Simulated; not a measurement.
# BaBr2 (Pnma): V_Br (site 2), q = −1, part 2 of 2

How does the lattice of BaBr2 (Pnma) respond to V_Br (site 2) at charge −1, and which states lie at the filling edge? The model is a cell of 72 host atoms with 1 Br taken out.

Plane-wave PAW DFT, PBEsol; relaxation and single points of a defect supercell at fixed charge in a uniform background.

So far: Set-up; Geometry, PBEsol.

## Step 3: Single point on the relaxed structure

Level of this step: plane-wave PAW DFT, PBEsol; single point of a charged defect supercell on the structure relaxed with PBEsol; PAW set soft_1.

Defect states can disperse in a cell of this size, so the energy is taken again at a 2×2×2 shifted mesh, on the relaxed structure. This run also reports how far each state near the gap is spread.

The sampling is now a 2×2×2 shifted mesh.

qm1.point/input.yaml reads:

```yaml
crystal:
  checkpoint: "../qm1.relax.run"
  host: checkpoint
total_charge: -1
basis:
  ecutwfc: 420
  xc_grid: 2
hamiltonian:
  xc: pbesol
  pseudopotentials: { kind: paw, paw: { folder: soft_1 }, xc_functional: pbe }
kpoints:
  mp_grid: { grid: [2, 2, 2], shift: [0.5, 0.5, 0.5] }
scf:
  occupations: { method: fermi_dirac, width: 0.01 }
  max_iter: 100
output:
  forces: true
  eigenvalues: true
  charged_corrections:
    epsilon: [3.83, 3.85, 3.88]
    static_epsilon: [11.3, 10.17, 11.19]
    defect_position: [0.513939, 0.416667, 0.169178]
  eigenstates: { localisation: true }
  populations: true
  band_densities: [{ bands: [v1, v1] }, { bands: [c1, c1] }]
  write_density: true
  write_potential: true
  volumetric_format: npy
checkpoint:
  read: "../qm1.relax.run"
  write: "../qm1.point.run"
  compress: false
  write_wavefunctions: false
  write_every: 100000
```

The run is started by

```bash
> dft run input.yaml --threads 8 --pin off --max-ram 15073MiB --backend cpu --events-out ev --progress --plain --runs-dir out
```

Numbers of over 12 decimals in the logs are rounded to 6 here.

Output:

```text
[...]
crystal.checkpoint: the structure is that of <dir>, a `relax` run, at its step 5: its result, under pbesol at a charge of -1 e; 71 atoms read, 0 with a starting moment; crystal.structure_sha256 for this input is
[...]
Crystal: 71 atoms, lattice volume = 2357.899 Å³
Basis set: ecut = 420 eV, 46151 PW (Γ), exchange–correlation on 240×200×144 points (8 copies of the dense FFT grid, shifted against one another)
Bands: 356, of which v1, the nominal top of the filled ones, is band 285 counted from 1 (284 counted from 0)
Symmetry: 1 space group operations
[...]
k-points: 4 of 8 (time reversal used)
[...]
Stability of the state it starts from, as read at its close in the unpolarized treatment: not read negative (Ritz values of 1 − χ₀K, real part plus size of imaginary part, from 1.1 to 2.4, by its mixing steps under no symmetry)
[...]
iter 1 solved again at ethr=8.12e-7 eV; its pass at ethr=3.10e-3 eV (dr2=4.63e-3 eV) is discarded
[...]
SCF iter   5: F=-269470.700887 eV  HF=-269470.700887 eV  |F-HF|=6.11e-9  |Δ(HF+E_count)|=   5.75e-8  Δρ=5.16e-7  dr2=2.12e-8  ethr=1.75e-11  ⟨swp⟩=14.5  Hψ=10113  notcnv=0
SCF 1 converged in 5 iterations: F = -269470.700887 eV  dr2 = 2.12e-8
[...]
SCF converged after 5 iterations
Free energy (F): -269470.700887 eV
[...]
Internal energy: -269470.700887 eV  (E = F + TS)
E sigma→0 (E₀):  -269470.700887 eV
Fermi energy:    8.502931 eV
[...]
--- Forces (eV/Å), atoms counted from 1 ---
  atom   1  Ba    -0.00997748    -0.00083747    -0.00330841
  atom   2  Ba     0.01494740     0.01196177     0.00315059
  [... 8 atoms left out ...]
  atom  11  Br    -0.01283909     0.00085616     0.00576454
  [... 2 atoms left out ...]
  atom  14  Ba     0.01153498    -0.00139644     0.01332458
  [... 7 atoms left out ...]
  atom  22  Br    -0.00713728    -0.00508226     0.00291724
  atom  23  Br    -0.00217066    -0.00189049     0.00413444
  [... 16 atoms left out ...]
  atom  40  Ba     0.00953932     0.00641432     0.00228503
  [... 4 atoms left out ...]
  atom  45  Br    -0.00143299    -0.00278089    -0.00205931
  [... 3 atoms left out ...]
  atom  49  Ba     0.00574283     0.00154334    -0.00801474
  [... 2 atoms left out ...]
  atom  52  Ba     0.00081687    -0.00543581     0.00101870
  [... 3 atoms left out ...]
  atom  56  Br     0.00265424     0.00600680     0.00965857
  [... 15 atoms left out ...]
  max |Σ_I F_I| component: 8.60e-5 eV/Å
[...]
F Makov-Payne    = n/a  (the rows are of the electrons' constant alone; dft place-levels tells what screens the charge)
[...]
--- Band table (eV) ---
[...]
[... further k-points left out ...]
--- Löwdin populations: 71 sites ---
  site symbol       q [e]
     0     Ba      8.3882
     1     Ba      8.5042
  [... 8 atoms left out ...]
    10     Br      7.6784
  [... 2 atoms left out ...]
    13     Ba      8.5050
  [... 7 atoms left out ...]
    21     Br      7.6832
    22     Br      7.6785
  [... 16 atoms left out ...]
    39     Ba      8.4408
  [... 4 atoms left out ...]
    44     Br      7.6794
  [... 3 atoms left out ...]
    48     Ba      8.5477
  [... 2 atoms left out ...]
    51     Ba      8.4402
  [... 3 atoms left out ...]
    55     Br      7.6795
  [... 15 atoms left out ...]
  spilling = 0.012413 (of n_electrons = 570.000000)
--- Band densities, each state counted as filled ---
  window                                       electrons  max residual (eV)  cut levels
  bands: [v1, v1]                               2.000000             3.3e-9           0
  bands: [c1, c1]                               2.000000             1.8e-4           0
```

Wall time 3.2 min (8 threads of Arm Neoverse V1, shared host); peak memory 10 GiB; 25 min of CPU time.

Under PBEsol at a 2×2×2 shifted mesh the largest force component on this structure is 0.02 eV/Å.

States next to the filling edge at the first k-point, on the run's own zero (eigenstates.tsv). The participation number counts the atoms that a state is spread over, of 71; bands count from 0.

| spin | band | energy (eV) | occupation | participation | largest share on | share |
| --- | --- | --- | --- | --- | --- | --- |
| both | 279 | 4.162 | 2.00 | 36.4 | Br44 | 0.07 |
| both | 280 | 4.177 | 2.00 | 35.7 | Br59 | 0.06 |
| both | 281 | 4.191 | 2.00 | 40.2 | Br41 | 0.05 |
| both | 282 | 4.220 | 2.00 | 40.5 | Br59 | 0.05 |
| both | 283 | 4.247 | 2.00 | 32.8 | Br71 | 0.05 |
| both | 284 | 8.316 | 2.00 | 10.3 | Ba49 | 0.17 |
| both | 285 | 8.692 | 0.00 | 59.0 | Ba28 | 0.03 |
| both | 286 | 8.947 | 0.00 | 57.0 | Ba63 | 0.03 |
| both | 287 | 9.057 | 0.00 | 56.0 | Ba1 | 0.04 |
| both | 288 | 9.071 | 0.00 | 51.7 | Ba50 | 0.04 |
| both | 289 | 9.092 | 0.00 | 49.3 | Ba60 | 0.04 |

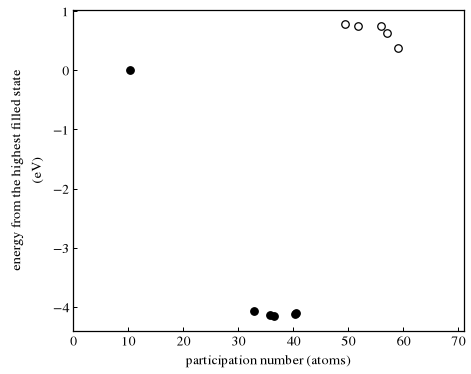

States next to the filling edge at the first k-point: energy against spread. Filled marks are occupied, open marks empty.

Under PBEsol at the first k-point of a 2×2×2 shifted mesh, the highest filled state is spread over 10 of 71 atoms, and the lowest empty one, 0.38 eV above it, is spread over 59 of 71 atoms.

Valence electrons by atom (Löwdin), nearest atoms first, with the excess over far atoms of the same element, which can also hold differences between inequivalent host sites (the log counts sites from 0):

| atom | distance from the centre (Å) | electrons | excess |
| --- | --- | --- | --- |
| Ba49 | 3.03 | 8.548 | 0.159 |
| Ba2 | 3.25 | 8.504 | 0.115 |
| Ba14 | 3.25 | 8.505 | 0.116 |
| Ba40 | 3.64 | 8.441 | 0.052 |
| Ba52 | 3.65 | 8.440 | 0.051 |
| Br45 | 3.79 | 7.679 | -0.002 |
| Br56 | 3.79 | 7.679 | -0.002 |
| Br11 | 3.83 | 7.678 | -0.003 |

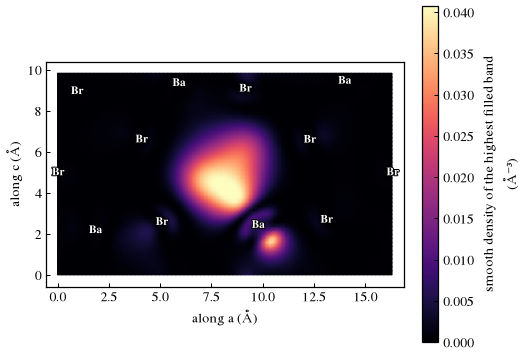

Smooth density of the highest filled band in the ac plane at fractional y = 0.417, through the centre, with atoms of Ba and Br within 0.45 Å of it.

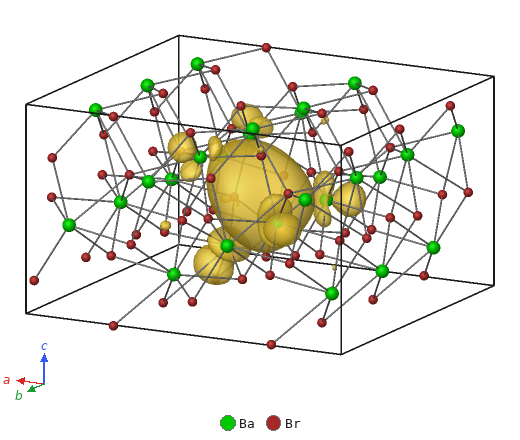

Surface of smooth density of the highest filled band = 0.0057 Å⁻³, which holds about 70 % of the integral of its size.

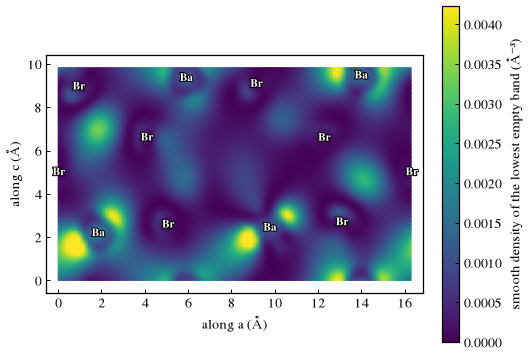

Smooth density of the lowest empty band in the ac plane at fractional y = 0.417, through the centre, with atoms of Ba and Br within 0.45 Å of it.

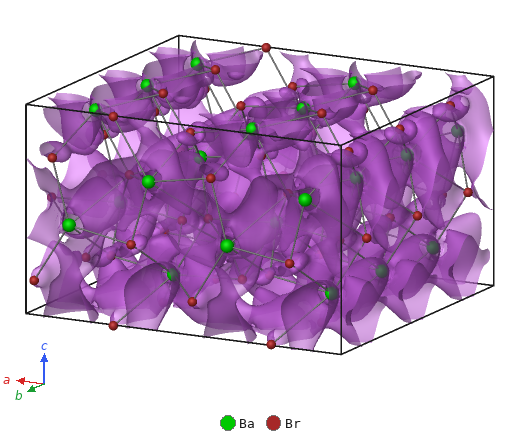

Surface of smooth density of the lowest empty band = 9.7e-4 Å⁻³, which holds about 70 % of the integral of its size.

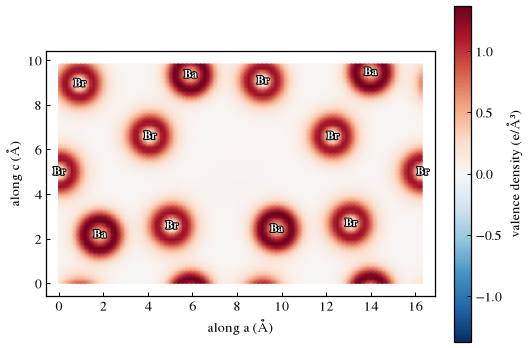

Valence density in the ac plane at fractional y = 0.417, through the centre, with atoms of Ba and Br within 0.45 Å of it. It is the smooth field of the valence electrons, not physical close to the nuclei.

From the caveats of place-levels on the PBEsol run of this state at a 2×2×2 shifted mesh, each cut to its opening words:

- charge −1: a band-filling correction moves a carrier to the host's band edge, which changes its energy by -0.009 eV
- charge −1: its displacements don't fall off away from the defect: farther atoms stand 0.037 Å off the host's places

## Step 4: What came out

```
charge                                                                 : −1
total moment                                                           : none, the run has no spin polarisation
energy gained in the first finished relaxation of this state as set up : 0.43 eV, from the randomly displaced start
largest displacement from the ideal sites                              : 0.31 Å
atoms nearest to the centre                                            : Ba 3.03, Ba 3.25, Ba 3.25, Ba 3.64, Ba 3.65, Br 3.79, Br 3.79, Br 3.83, Br 3.84 Å
highest filled state at the first k-point                              : spread over 10 of 71 atoms
lowest empty state at the first k-point                                : 0.38 eV above it, spread over 59 of 71 atoms
```

What this shows: At charge −1 the cell relaxes by 0.43 eV from its start (a figure that depends in part on that start) in its first finished relaxation; after the last one (PBEsol) atoms stand up to 0.31 Å from the ideal sites; at the first k-point the highest filled state is spread over 10 of 71 atoms and the lowest empty one lies 0.38 eV above it. place-levels (PBEsol) holds charge −1 at 0 μB (lowest) and 2 μB (0.19 eV over the lowest), and puts (0/−1) at 4.25 eV (with band filling) above the valence top, with a gap of 4.12 eV. The energy fell by 0.426 eV from the randomly displaced start; against the sites as typed, Ba49 ends farthest off, by 0.31 Å, once the mean shift is taken out. Against a neutral run at the same places, place-levels reads the difference in charge as narrow (1.46 Å where it is widest against the cell, wide from 1.70 Å); the carrier so read can be that of either run. Under PBEsol at a 2×2×2 shifted mesh, the place-levels run that reads this state adds a band-filling term of -0.01 eV, which it does where it finds carriers beyond a band edge of the host. Limits: PBEsol makes the gap too small and tends to spread out bound carriers; spin–orbit coupling, which can matter with heavy atoms, is left out.

[Logs are printed without paths, hosts, clocks, repeated set-up lines and the standing remarks that a program may print on its own settings, such as how far it seeks lower states.]

[Hosts, paths, dates, database ids (printed as entryN), source tags and the programs' standing remarks are cut or masked in the printed files.]

[A defect's name tells the site on which it was built; relaxed atoms can leave that site.]

[For some hosts the program warned that the k-mesh of the response run may be too coarse for force constants and the static dielectric constant; such warnings are not shown here.]
